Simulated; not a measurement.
Consider GdInCu4, space group F-43m.

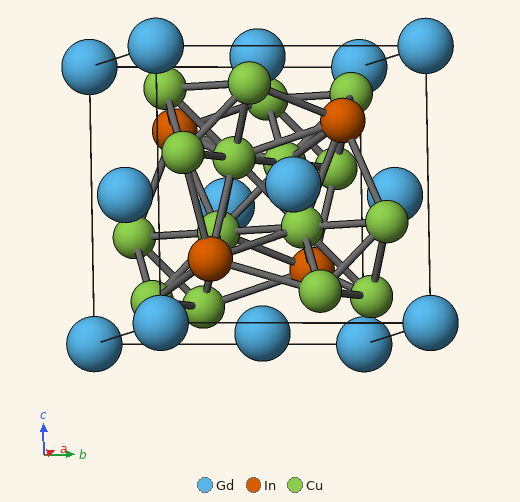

The structure (gadolinium blue, indium orange, copper green). Some periodic images of atoms are drawn too.

```xyz
12
Lattice="0.0000 3.6027 3.6027 7.2055 0.0000 7.2055 7.2055 3.6027 3.6027" Properties=species:S:1:pos:R:3 pbc="T T T"
Gd    0.0000    0.0000    0.0000
Gd    3.6027    0.0000    3.6027
In    5.4041    5.4041    5.4041
In    9.0068    5.4041    9.0068
Cu    2.7055    2.7055    2.7055
Cu    6.3082    2.7055    6.3082
Cu    2.7055    4.4999    4.4999
Cu    6.3082    4.4999    8.1027
Cu   11.7054    4.4999    9.9110
Cu    8.1027    4.4999    6.3082
Cu    4.4999    2.7055    4.4999
Cu    8.1027    2.7055    8.1027
```

Computed with an electronic-structure code: PBEsol with U = 6 eV on Gd f; plane-wave spin-polarised DFT, collinear, default PAW files, self-consistent single point. Settings: cutoff 420 eV, 12×6×12 k-mesh, Fermi-Dirac occupations, smearing width 0.15 eV, initial order antiferro q=(0,1/2,1/2) +-, supercell matrix ([1, 0, 0], [0, 2, 0], [0, 1, 1]), start orbitals atoms, PAW set soft 2, starting moments 7 -7 0 0 0 0 0 0 0 0 0 0 μB. Functional: PBEsol with U = 6 eV on Gd f. The cell is a computed entry of a database, at its computed volume; whether it is the phase that this substance takes at low temperature was not checked, so the results belong to this structure alone. The 4f shell is half filled, so it carries no orbital moment to first order.

Question: Give the site moment at this level of theory.

By Hund's rule a half-filled 4f shell holds seven parallel spins, so Gd carries about 7 μB. Opposed moments of equal size cancel, so the cell has no net moment. Symmetry leaves 3 kinds of site among the 12 atoms, and equivalent atoms carry values of equal size. Of the site moment by atom, the largest in size is 7.08 μB, on Gd1.

Site moment by atom:

| atom | site moment (μB) |
| --- | --- |
| Gd1 | 7.08 |
| Gd2 | -7.08 |
| In3 | 0.00 |
| In4 | 0.00 |
| Cu5 | 0.00 |
| Cu6 | 0.00 |
| Cu7 | 0.00 |
| Cu8 | 0.00 |
| Cu9 | 0.00 |
| Cu10 | 0.00 |
| Cu11 | 0.00 |
| Cu12 | 0.00 |

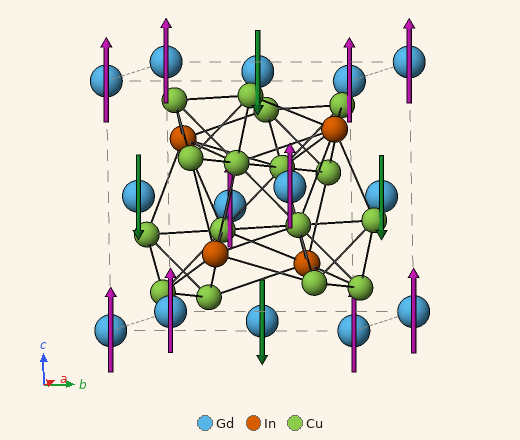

Site moment as arrows, the longest 7.08 μB. Up and down stand for the sign. Arrows give size and sign along the axis of quantisation, drawn up and down the page. The two directions have two colours.

The run (SCF, PBEsol+U, spin-polarised, GdInCu4, 12 atoms, k-mesh 12×6×12, cutoff 420 eV) took 2.6 min on 4 threads of Arm Neoverse V2, shared host.

[Logs and program files are shortened in this print: banners, set-up blocks, solver, clock and traceback lines can be left out without a mark of their own.]

[Logs are printed without paths, hosts, clocks, repeated set-up lines and the standing remarks that a program may print on its own settings, such as how far it seeks lower states.]

[Hosts, paths, dates, database ids (printed as entryN), source tags and the programs' standing remarks are cut or masked in the printed files.]

[Where a cell is said to come from a database of computed structures, the database is the Materials Project.]
